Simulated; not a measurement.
# GaP: phonon dispersion

GaP in the cubic space group F4̄3m, with a = 5.506 Å. The phonons were computed with PBE by density-functional perturbation theory on 4 × 4 × 4 wavevectors (a plane-wave cutoff of 420 eV and 8 × 8 × 8 k-points), at the computed lattice constants. Acoustic and optical branches have colours of their own. The density of states is smoothed a little.

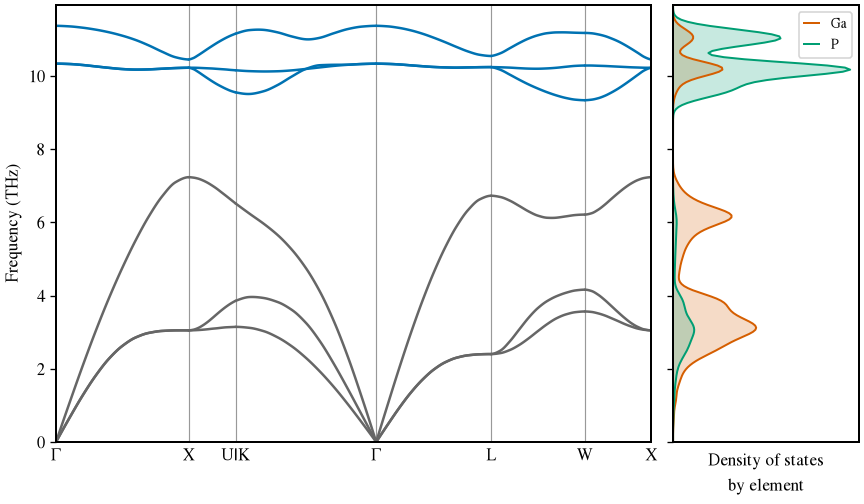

Between 7.23 and 9.34 THz there are no modes; this gap parts the acoustic from the optical branches. Ga has most of the kinetic energy under the gap (about 85 %), P over it (about 85 %). Half of the modes lie below 7.22 THz, and the density of states is highest near 10.16 THz. Along Γ–X, for example, the two lowest branches coincide: they are the transverse acoustic pair, which reaches 3.05 THz at X. The LO–TO splitting is included. It puts the highest mode at Γ, approached from X, at 11.37 THz; without it all modes there would lie at 10.33 THz or below.

Run time: 45 s on 4 threads of Intel Xeon Platinum 8488C (Sapphire Rapids), shared host (DFPT phonons, PBE, GaP, 2 atoms, k-mesh 8×8×8, cutoff 420 eV, q-mesh 4×4×4).
